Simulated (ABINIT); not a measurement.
A series of runs on MgO (P6_3mc).

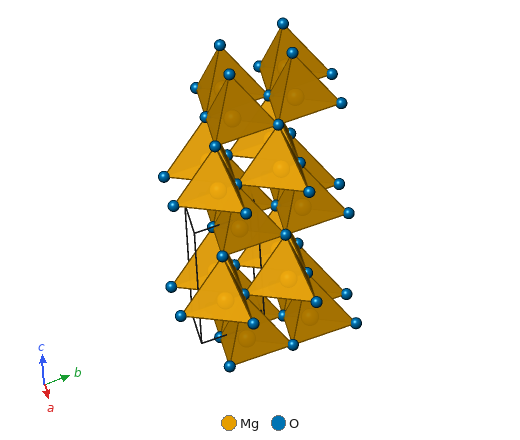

The structure (magnesium orange, oxygen blue). 2×2×2 cells are drawn. Some periodic images of atoms are drawn too.

It takes space group P6_3mc (No. 186, hexagonal). The conventional cell has a = 3.308 Å, b = 3.308 Å, c = 4.983 Å, α = 90.00°, β = 90.00°, γ = 120.00°. Nearest to Mg lie 4 O at 1.97 to 1.99 Å. Nearest to O lie 4 Mg at 1.97 to 1.99 Å. Farther neighbours and most contacts between anions are not listed.

```cif
data_structure
_symmetry_space_group_name_H-M 'P 1'
_symmetry_Int_Tables_number 1
_cell_length_a 3.3078
_cell_length_b 3.3078
_cell_length_c 4.9829
_cell_angle_alpha 90.000
_cell_angle_beta 90.000
_cell_angle_gamma 120.000
_cell_volume 47.22
loop_
_atom_site_label
_atom_site_type_symbol
_atom_site_fract_x
_atom_site_fract_y
_atom_site_fract_z
_atom_site_occupancy
Mg1 Mg 0.33333 0.66667 0.00216 1
Mg2 Mg 0.66667 0.33333 0.50216 1
O3 O 0.33333 0.66667 0.40244 1
O4 O 0.66667 0.33333 0.90244 1
```

The cell and positions are those that the Materials Project relaxed with its own functionals (PBE, PBE+U or r2SCAN), kept fixed. This is not the form that MgO usually takes at ambient conditions.

One G0W0 run on PBEsol (3×3×4 mesh, 178 bands, screening to 179.6 eV, Godby-Needs plasmon pole) corrected all points of the mesh. The rows give the highest filled level at some of them and its correction, each set counted from its own valence top. Program: ABINIT 10.8.3.

```csv
k point,PBEsol level (eV),correction (eV)
"(0.333, 0.333, 0.000)",-1.228,-0.255
"(0.333, 0.000, 0.500)",-0.786,-0.183
"(0.000, 0.000, 0.500)",-0.6203,-0.173
"(0.000, 0.000, 0.250)",-0.4969,-0.153
"(0.333, 0.333, 0.500)",-0.3908,-0.113
Γ,0,0.000
```

Fit the values against the PBEsol level by a straight line and predict the withheld point, (0.333, 0.333, 0.250) (PBEsol level = -0.722). How good is the prediction?

Least squares: the means are x = -0.587 and y = -0.146 eV; Σ(x − x̄)(y − ȳ) = 0.1696 and Σ(x − x̄)² = 0.8429, so the slope is 0.2012.

correction: -0.028 +0.2012 x eV, with an r.m.s. residual of 0.019 eV. It predicts -0.173 eV; the run gave -0.171 eV, a miss of +0.002 eV, 1 % of the range of the series. The miss is well under the scatter of the fit, which is partly luck.

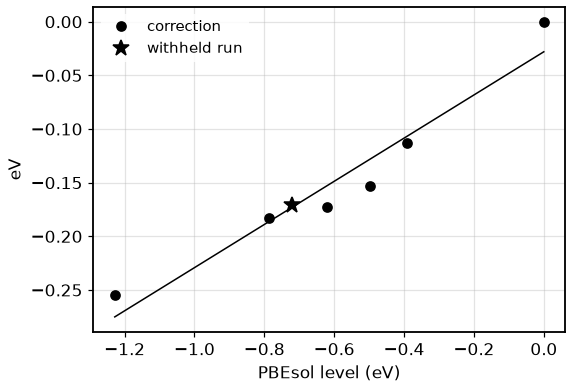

The fit and the withheld run.

A rigid shift has slope zero. Here the highest filled band is stretched by 20.1 %, and over these points the correction spans 0.25 eV.

Limits: not at the basis limit; coarse k mesh.

Measured cost of this study's runs, whether or not they are used above (ABINIT, PBEsol, MgO, 4 atoms, cutoff 38 Ha), all on 4 MPI ranks of Arm Neoverse V2, shared host:

| run | k-mesh | bands | screening cutoff | frequencies | wall time |
| --- | --- | --- | --- | --- | --- |
| SCF | 6×6×4 | – | – | – | 17 s |
| states at fixed density | 3×3×4 | 186 | – | – | 1.7 min |
| screening | 3×3×4 | 178 | 6.6 Ha | plasmon pole | 53 s |
| G0W0 self-energy | 3×3×4 | 178 | 6.6 Ha | plasmon pole | 5.8 min |

Each time is that of one step. Some steps read the files of earlier runs, which need not all be listed here.

[Paths, hosts, dates, memory and timing lines, banners, echoed tables and standing remarks are left out of the program output.]

[Logs are printed without paths, hosts, clocks, repeated set-up lines and the standing remarks that a program may print on its own settings, such as how far it seeks lower states.]

[Runs of the session that timed out or met a known fault of the program may be left out.]

[Hosts, paths, dates, database ids (printed as entryN), source tags and the programs' standing remarks are cut or masked in the printed files.]

[G0W0 gaps are taken among the corrected bands and points alone; a level outside them can change the order at an edge.]

[Where the unnamed code stands beside ABINIT at settings called matched, ABINIT's density can come from a denser mesh and the files from another edition; pairs whose starting gaps differed by over 0.03 eV were left out, so agreement reads better than it is.]
